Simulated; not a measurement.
# H_i (bond centre, by F) (+1) in a 80-atom cell of BaLiF3 (Pm-3m), part 2 of 2

How does the lattice of BaLiF3 (Pm-3m) respond to H_i (bond centre, by F) at charge +1, and which states lie at the filling edge? The model is a cell of 80 host atoms with 1 H put in.

Plane-wave PAW DFT, r2SCAN; relaxation and single points of a defect supercell at fixed charge in a uniform background.

So far: The structure; Relaxation, r2SCAN.

## Step 2: Relaxation, r2SCAN (continued)

Level of this step: plane-wave PAW DFT, r2SCAN; relaxation of all atoms of a defect supercell at fixed charge in a uniform background.

The steps of the relaxation:

```
step  energy less that of the first step (eV)  largest force component (eV/Å)
   1                                   0.0000                         14.5407
   2                                  -2.8585                          8.2979
   3                                  -4.3392                          3.4386
   4                                  -4.9172                          2.1837
   5                                  -5.0769                          0.4893
   6                                  -5.2059                          0.7081
   7                                  -5.3019                          1.0109
   8                                  -5.5243                          0.6573
   9                                  -5.6977                          0.3861
  10                                  -5.7499                          0.0247
  11                                  -5.7499                          0.0249
  12                                  -5.7510                          0.0037
  13                                  -5.7510                          0.0110
  14                                  -5.7511                          0.0034
```

Relaxation step 13 was tried and not accepted.

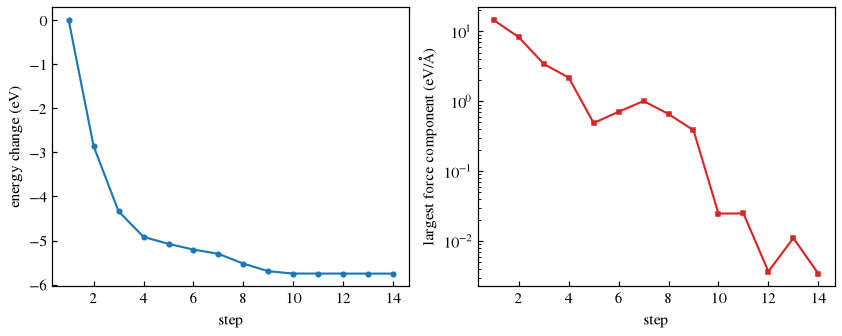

Energy and largest force along the relaxation.

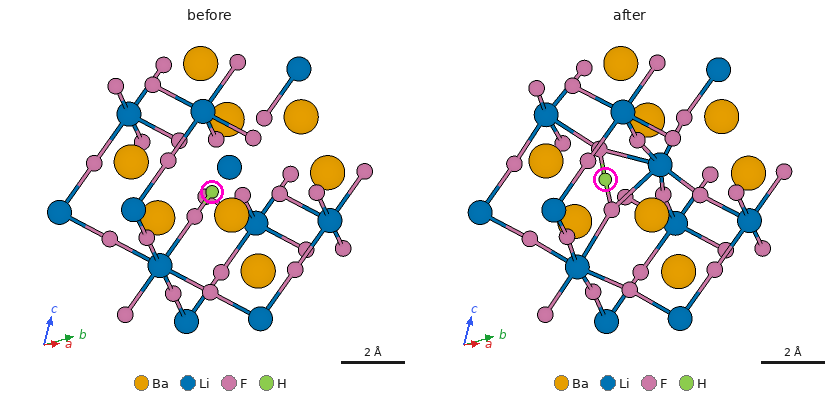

Before and after: the atoms that start within 5 Å of the centre. H81, which moves most, is ringed if it is among them.

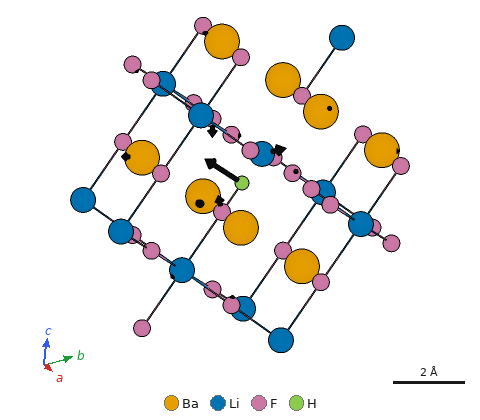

Displacements in the relaxation from the typed sites near the centre, exaggerated, the mean shift taken out; the longest in the cell stands for 1.02 Å.

The atoms that moved most (Å, from the sites as typed, ahead of the random displacement, the mean shift of all atoms taken out):

```
atom      dx      dy      dz  length
 H81  -0.039   0.000  -1.016   1.017
Li14   0.261   0.000   0.273   0.378
  F8  -0.225   0.000   0.178   0.287
 F55   0.162   0.000  -0.206   0.262
Ba12  -0.097  -0.177  -0.085   0.218
Ba41  -0.097   0.177  -0.085   0.218
  F5  -0.054   0.000   0.080   0.097
Li53  -0.079   0.000  -0.034   0.086
```

The largest force component ends at 0.0034 eV/Å, within the tolerance of 0.01 eV/Å. The energy fell by 5.75 eV, counted from the randomly displaced start.

Neighbours of H81 at the end:

```
atom  distance (Å)
 F55         1.134
  F8         1.136
Li14         1.828
 F40         2.460
 F49         2.460
Ba41         2.632
Ba12         2.633
 F57         3.095
  F6         3.101
```

Among the atoms that came to bonding distance: F8–H81 1.14 Å (from 2.23).

## Step 3: Single point on the relaxed structure

This run also reports how far each state near the gap is spread.

File qp1.point/input.yaml:

```yaml
crystal:
  checkpoint: "../qp1.relax_smeared.run"
  host: checkpoint
total_charge: 1
basis:
  ecutwfc: 500
  xc_grid: 2
hamiltonian:
  xc: r2scan
kpoints:
  mp_grid: { grid: [1, 1, 1] }
scf:
  occupations: { method: fermi_dirac, width: 0.01 }
  max_iter: 60
output:
  forces: true
  eigenvalues: true
  charged_corrections:
    epsilon: 2.69
    static_epsilon: 15.66
    defect_position: [0.4375, 0.3125, 0.8125]
  eigenstates: { localisation: true }
  populations: true
  band_densities: [{ bands: [v1, v1] }, { bands: [c1, c1] }]
  write_density: true
  write_potential: true
  volumetric_format: npy
  elf: true
checkpoint:
  read: "../qp1.relax_smeared.run"
  write: "../qp1.point.run"
  compress: false
  write_wavefunctions: false
  write_every: 100000
```

The run is started by

```console
dft run input.yaml --threads 4 --pin off --max-ram 7536MiB --backend cpu --events-out ev --progress --plain --runs-dir out
```

Numbers of over 12 decimals in the logs are rounded to 6 here.

The program printed:

```text
[...]
crystal.checkpoint: the structure is that of <dir>, a `relax` run, at its step 14: its result, under r2scan at a charge of 1 e; 81 atoms read, 0 with a starting moment; crystal.structure_sha256 for this input is
[...]
Crystal: 81 atoms, lattice volume = 1010.205 Å³
Basis set: ecut = 500 eV, 25749 PW (Γ), exchange–correlation on 180×180×180 points (8 copies of the dense FFT grid, shifted against one another)
Bands: 353, of which v1, the nominal top of the filled ones, is band 272 counted from 1 (271 counted from 0)
Symmetry: 1 space group operations
[...]
k-points: 1
[...]
SCF iter   1: F=—  HF=-137768.735467 eV  |F-HF|=—  |Δ(HF+E_count)|=         —  Δρ=1.60e-6  dr2=1.62e-8  dr2_τ=1.87e-9  ethr=9.40e-12  ⟨swp⟩=4.0  Hψ=855  notcnv=0
[...]
SCF iter   2: F=-137768.735467 eV  HF=-137768.735467 eV  |F-HF|=2.21e-9  |Δ(HF+E_count)|=   4.71e-9  Δρ=9.36e-7  dr2=6.67e-9  dr2_τ=5.56e-10  ethr=2.97e-12  ⟨swp⟩=7.0  Hψ=1636  notcnv=0
SCF 1 converged in 2 iterations: F = -137768.735467 eV  dr2 = 6.67e-9
[...]
SCF converged after 2 iterations
Free energy (F): -137768.735467 eV
[...]
Internal energy: -137768.735467 eV  (E = F + TS)
E sigma→0 (E₀):  -137768.735467 eV
Fermi energy:    8.180707 eV
[...]
--- Forces (eV/Å), atoms counted from 1 ---
  atom   1  Ba     0.00014610     0.00059319    -0.00253613
  atom   2  Ba     0.00100470     0.00081529     0.00016949
  [... 5 atoms left out ...]
  atom   8  F      0.00221712    -0.00013811    -0.00152414
  [... 5 atoms left out ...]
  atom  14  Li    -0.00034946     0.00009878    -0.00085775
  [... 11 atoms left out ...]
  atom  26  F     -0.00042411    -0.00022516     0.00046906
  [... 13 atoms left out ...]
  atom  40  F      0.00054844    -0.00040896     0.00038614
  [... 8 atoms left out ...]
  atom  49  F      0.00031274    -0.00031126     0.00000814
  [... 2 atoms left out ...]
  atom  52  Ba    -0.00213229     0.00067687    -0.00244228
  [... 2 atoms left out ...]
  atom  55  F      0.00159244    -0.00004877    -0.00056333
  [... 15 atoms left out ...]
  atom  71  Ba    -0.00233711    -0.00043575    -0.00303879
  [... 5 atoms left out ...]
  atom  77  F     -0.00042904    -0.00028338     0.00105139
  [... 3 atoms left out ...]
  atom  81  H     -0.00106825    -0.00011554    -0.00052336
  max |Σ_I F_I| component: 1.30e-2 eV/Å
--- Charged-cell corrections in eV (Makov–Payne, q = +1.000 e, ε = 2.690 of the electrons, 15.660 with the ions) ---
[...]
E_corr1          = +0.770441  (monopole, q²α_M/2εL)
  F Makov-Payne    = n/a  (the rows are of the electrons' constant alone; dft place-levels tells what screens the charge)
[...]
--- Band table (eV) ---
[...]
--- Löwdin populations: 81 sites ---
  site symbol       q [e]
     0     Ba      8.1309
     1     Ba      8.1308
  [... 5 atoms left out ...]
     7      F      7.5733
  [... 5 atoms left out ...]
    13     Li      2.2748
  [... 11 atoms left out ...]
    25      F      7.7742
  [... 13 atoms left out ...]
    39      F      7.7730
  [... 8 atoms left out ...]
    48      F      7.7730
  [... 2 atoms left out ...]
    51     Ba      8.1308
  [... 2 atoms left out ...]
    54      F      7.5727
  [... 15 atoms left out ...]
    70     Ba      8.1308
  [... 5 atoms left out ...]
    76      F      7.7742
  [... 3 atoms left out ...]
    80      H      0.6071
  spilling = 0.007330 (of n_electrons = 544.000000)
--- Band densities, each state counted as filled ---
  window                                       electrons  max residual (eV)  cut levels
  bands: [v1, v1]                               2.000000             1.4e-9           0
  bands: [c1, c1]                               2.000000             1.2e-5           0
```

Elapsed: 14 s, on 4 threads of Arm Neoverse V2, shared host; peak memory 2 GiB; 51 s of CPU time.

From eigenstates.tsv, first k-point; energies on the run's zero. The participation number counts the atoms that a state is spread over, of 81; bands count from 0.

```csv
spin,band,energy (eV),occupation,participation,largest share on,share
both,266,4.369,2.00,27.2,F57,0.09
both,267,4.370,2.00,20.1,F6,0.13
both,268,4.372,2.00,30.0,F57,0.07
both,269,4.480,2.00,41.4,F28,0.04
both,270,4.482,2.00,43.0,F27,0.04
both,271,4.490,2.00,44.8,F50,0.04
both,272,11.866,0.00,43.4,Ba31,0.04
both,273,11.913,0.00,43.2,Ba51,0.04
both,274,13.223,0.00,42.6,Ba31,0.04
both,275,13.274,0.00,34.2,Ba2,0.06
both,276,13.285,0.00,42.1,Ba12,0.05
```

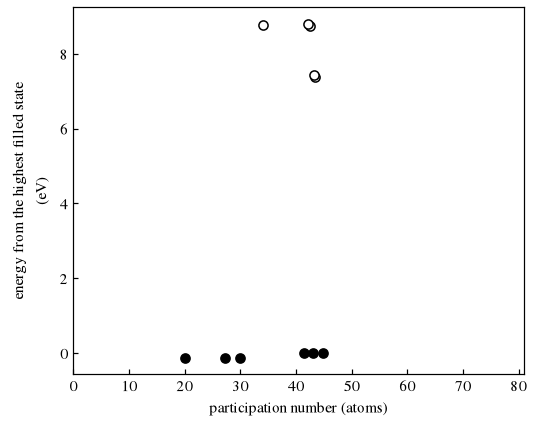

States next to the filling edge at the first k-point: energy against spread. Filled marks are occupied, open marks empty.

Under r2SCAN at the zone centre alone, the highest filled state is spread over 45 of 81 atoms, and the lowest empty one, 7.38 eV above it, is spread over 43 of 81 atoms.

Löwdin populations of the atoms near the centre, and their excess over far atoms of the same element, which can also hold differences between inequivalent host sites (the log counts sites from 0):

```csv
atom,distance from the centre (Å),electrons,excess
F55,0.86,7.573,-0.200
H81,1.02,0.607,-
Li14,1.28,2.275,-0.016
F8,1.97,7.573,-0.199
F40,2.20,7.773,0.000
F49,2.20,7.773,0.000
F77,2.27,7.774,0.001
Ba71,3.03,8.131,0.000
```

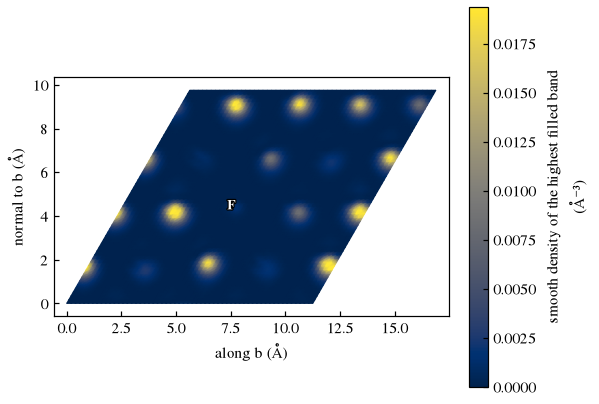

Smooth density of the highest filled band in the bc plane at fractional x = 0.438, through the centre, with atoms of F within 0.45 Å of it.

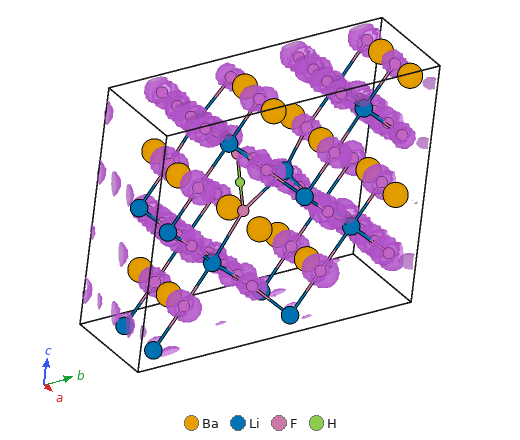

Surface of smooth density of the highest filled band = 0.0098 Å⁻³, which holds about 70 % of the integral of its size.

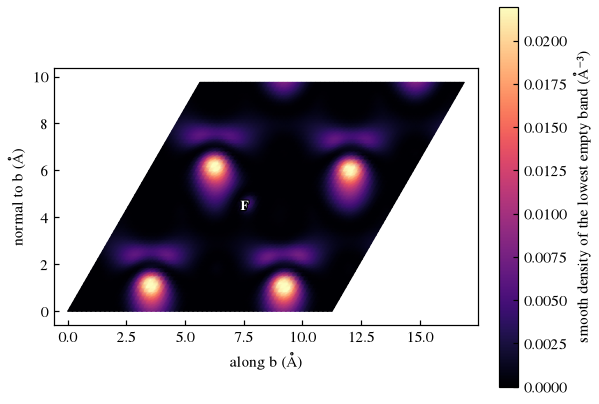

Smooth density of the lowest empty band in the bc plane at fractional x = 0.438, through the centre, with atoms of F within 0.45 Å of it.

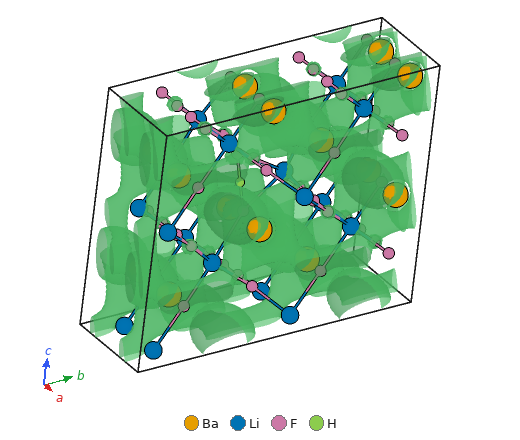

Surface of smooth density of the lowest empty band = 0.0032 Å⁻³, which holds about 70 % of the integral of its size.

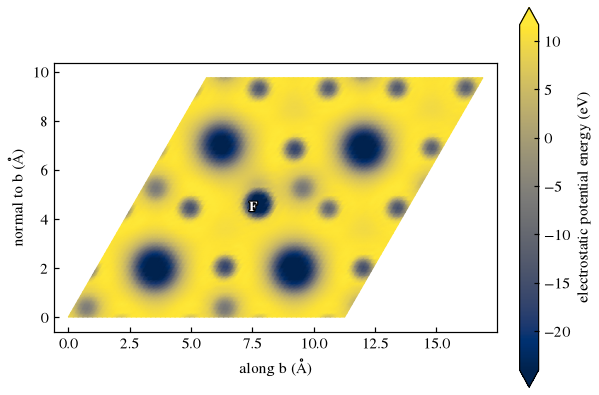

Electrostatic potential energy in the bc plane at fractional x = 0.438, through the centre, with atoms of F within 0.45 Å of it. With pseudopotentials it is smooth inside the atoms' cores, unlike the true potential.

From the caveats of place-levels on the r2SCAN run of this state at the zone centre alone, each cut to its opening words:

- charge +1: it parts from the run at its places by a charge that spreads by about 4.3 Å along one vector (1.6 Å or more is wide), by its potential at epsilon 2.69, taken [...]
- charge +1: its only k-point is the zone centre, where a defect's energies can be off by tenths of an eV or more
- charge +1: its displacements don't fall off away from the defect: farther atoms stand 0.042 Å off the host's places

## Step 4: What came out

```
charge                                                                 : +1
total moment                                                           : none, the run has no spin polarisation
energy gained in the first finished relaxation of this state as set up : 5.75 eV, from the start as set up
largest displacement from the places given at the start                : 1.02 Å
neighbours of H81                                                      : F 1.13, F 1.14, Li 1.83, F 2.46, F 2.46, Ba 2.63, Ba 2.63 Å
highest filled state at the first k-point                              : spread over 45 of 81 atoms
lowest empty state at the first k-point                                : 7.38 eV above it, spread over 43 of 81 atoms
```

What this shows: At charge +1 the cell relaxes by 5.75 eV from its start (a figure that depends in part on that start) in its first finished relaxation; after the last one (r2SCAN) atoms stand up to 1.02 Å from the places given at the start; at the first k-point the highest filled state is spread over 45 of 81 atoms and the lowest empty one lies 7.38 eV above it. place-levels (r2SCAN) holds charge +1 at 0 μB. The energy fell by 5.751 eV from the randomly displaced start; against the sites as typed, H81 ends farthest off, by 1.02 Å, once the mean shift is taken out. H81 ends 1.02 Å from where it was put, so the defect's name tells the start alone. Against a neutral run at the same places, place-levels reads the difference in charge as wide (4.31 Å where it is widest against the cell, wide from 1.59 Å); the carrier so read can be that of either run. Keep in mind: sampling at the zone centre alone can move energies of charged and open-shell states by tenths of an eV or more in cells of this size; r2SCAN makes the gap too small and tends to spread out bound carriers; spin–orbit coupling, which can matter with heavy atoms, is left out.

[Logs are printed without paths, hosts, clocks, repeated set-up lines and the standing remarks that a program may print on its own settings, such as how far it seeks lower states.]

[Hosts, paths, dates, database ids (printed as entryN), source tags and the programs' standing remarks are cut or masked in the printed files.]

[A defect's name tells the site on which it was built; relaxed atoms can leave that site.]

[For some hosts the program warned that the k-mesh of the response run may be too coarse for force constants and the static dielectric constant; such warnings are not shown here.]
